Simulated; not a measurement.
# How the lattice of NaI takes up heat

NaI, cubic, space group Fm3̄m (No. 225); a = 6.261 Å. The phonons behind the curve were computed with LDA from displaced atoms in supercells that cover a 6 × 6 × 6 mesh of wavevectors (a plane-wave cutoff of 420 eV and 6 × 6 × 6 k-points for the unit cell), at the computed lattice constants.

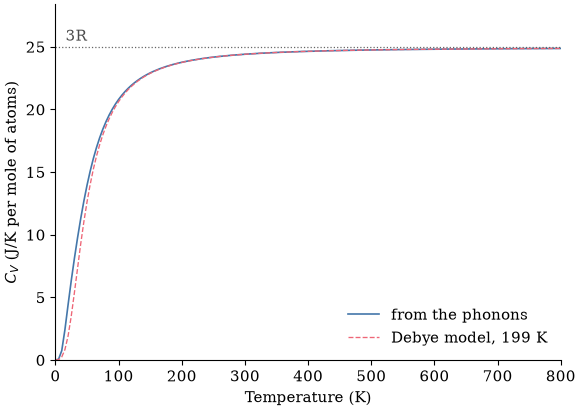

At 300 K the heat capacity is 24.4 J/K per mole of atoms, 98 % of the classical 3R = 24.9. It passes half of the classical value at 44 K. The highest phonon frequency is 181 cm⁻¹, which corresponds to 260 K: far below that temperature the stiffest modes are hardly excited. The dashed line is a Debye model with 199 K, taken from the second moment of the spectrum. It departs most near 25 K, where it is 2.8 J/K lower than the sum over the computed modes. All of this is harmonic, at constant volume.

Cost of the run (finite-displacement phonons and thermal conductivity, LDA, NaI, 2 atoms in the unit cell, k-mesh 6×6×6, cutoff 420 eV, q-mesh 6×6×6, third-order supercell 3×3×3, dense mesh 17×17×17): 10 min of wall time on 16 threads of Intel Xeon 6975P-C (Granite Rapids), shared host.
